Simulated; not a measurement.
# SnBr₂: n-type power factor against doping

SnBr₂, trigonal, space group P3̄m1 (No. 164); a = 4.285 Å and c = 6.534 Å, at 600 K. Bands from the unnamed code (PBEsol, 18 × 18 × 10 k-points) were interpolated to a fine mesh. Transport follows from them with one relaxation time τ for all states and with bands that stay as they are when carriers are added. The cell was relaxed with the same functional.

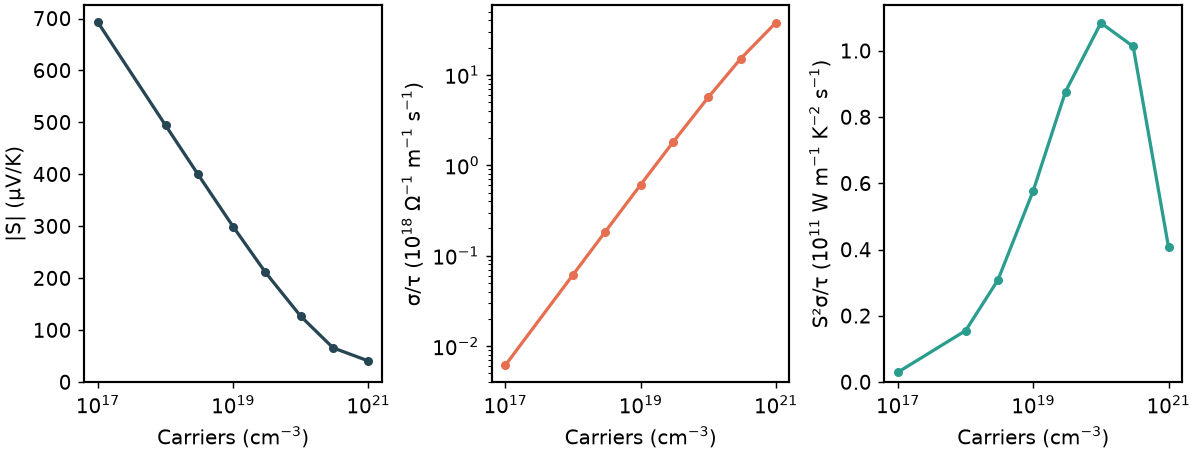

|S| falls with doping while the conductivity rises, so their combination S²σ has a best doping. Of the dopings shown, 10²⁰ cm⁻³ gives the largest S²σ/τ, 1.08 × 10¹¹ W m⁻¹ K⁻² s⁻¹, with |S| = 127 µV/K. To turn this into a power factor one needs τ, which these bands don't give: with τ = 10 fs it would be 11 µW cm⁻¹ K⁻². Whether the crystal can be doped that far is another question. The runs have no spin–orbit coupling. Whether SnBr₂ takes this structure at room conditions isn't tested here.

Values given without a source come from calculations.

Measured cost of this study's runs, whether or not they are used above (unnamed code, PBEsol, SnBr2, 3 atoms, cutoff 420 eV), all on 2 threads of Arm Neoverse V2, shared host:

| run | k-mesh | dense mesh | runs | wall time |
| --- | --- | --- | --- | --- |
| SCF | 6×6×4 | – | 1 | 1.4 s |
| cell relaxation | 9×9×4 | – | 2 | 7.9 to 12 s each |
| SCF, dense-mesh levels and bands, from a saved state | 9×9×4 | 18×18×10 | 1 | 16 s |
| SCF and states at listed k-points, from a saved state | 9×9×4 | – | 3 | 3 to 8.2 s each |
